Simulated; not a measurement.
# How BP expands on heating

BP (space group F4̄3m, No. 216), with a = 4.507 Å. Computed with PBE+D3(BJ) phonons from the program in the quasi-harmonic approximation.

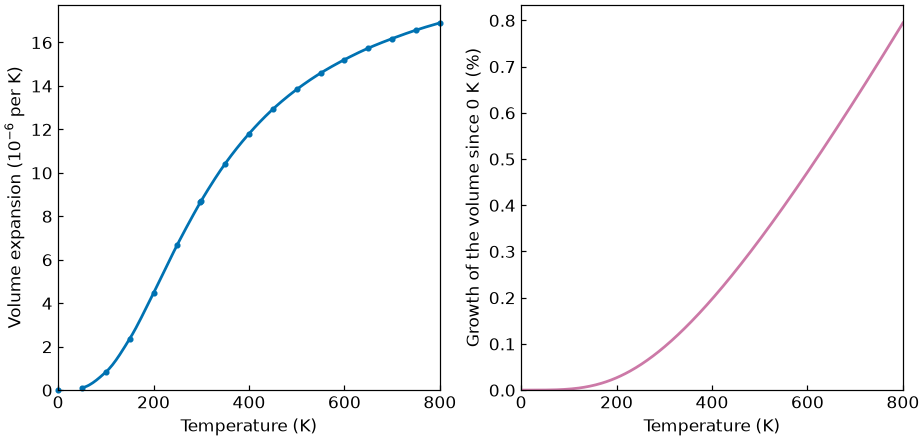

At 300 K the volume grows by 8.7 × 10⁻⁶ per kelvin, which is 2.9 × 10⁻⁶ for a length. From 0 to 800 K the volume grows by 0.79 % in all. These are quasi-harmonic values: phonons at several volumes, no other anharmonic effects.

Cost of the run (DFPT phonons and thermal expansion, PBE+D3(BJ), BP, 2 atoms, k-mesh 12×12×12, cutoff 487.2 eV, q-mesh 4×4×4): 4.2 min of wall time on 4 threads of Arm Neoverse V2, shared host.
